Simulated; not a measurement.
# Atoms in WC

WC in the tetragonal space group P4/nmm, with a = 3.034 Å and c = 4.463 Å. This is the relaxed structure, by PBEsol.

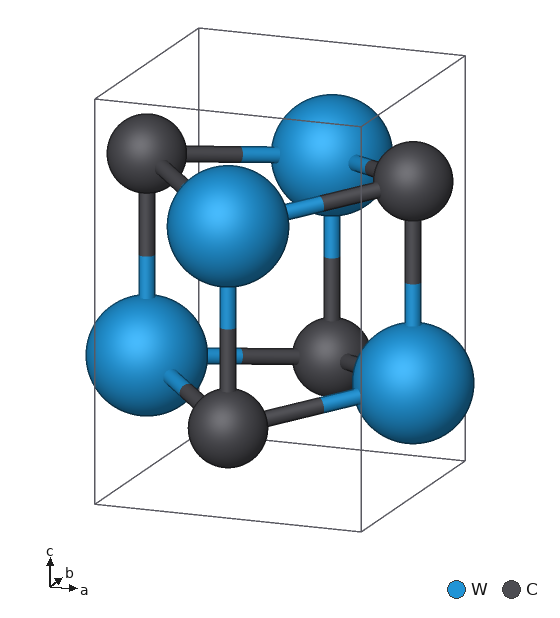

The picture shows more atoms than one cell owns: a corner is shared by eight cells, an edge by four and a face by two. That gives:

| element | place | drawn | share of each | atoms |
| --- | --- | --- | --- | --- |
| W | on a face | 4 | 1/2 | 2 |
| C | on a face | 4 | 1/2 | 2 |

So the cell holds 2 W and 2 C, which is two formula units of WC.

Its volume is 41.09 Å³ and the atoms in it weigh 391.70 u, so the density is 391.70 × 1.6605 / 41.09 = 15.83 g/cm³.

The structure is taken as given: this run doesn't tell whether it is the form that the compound takes at room conditions.

The run (cell relaxation, PBEsol, WC, 4 atoms, k-mesh 14×14×10, cutoff 420 eV) took 7.8 s on 4 threads of Arm Neoverse V1, shared host.
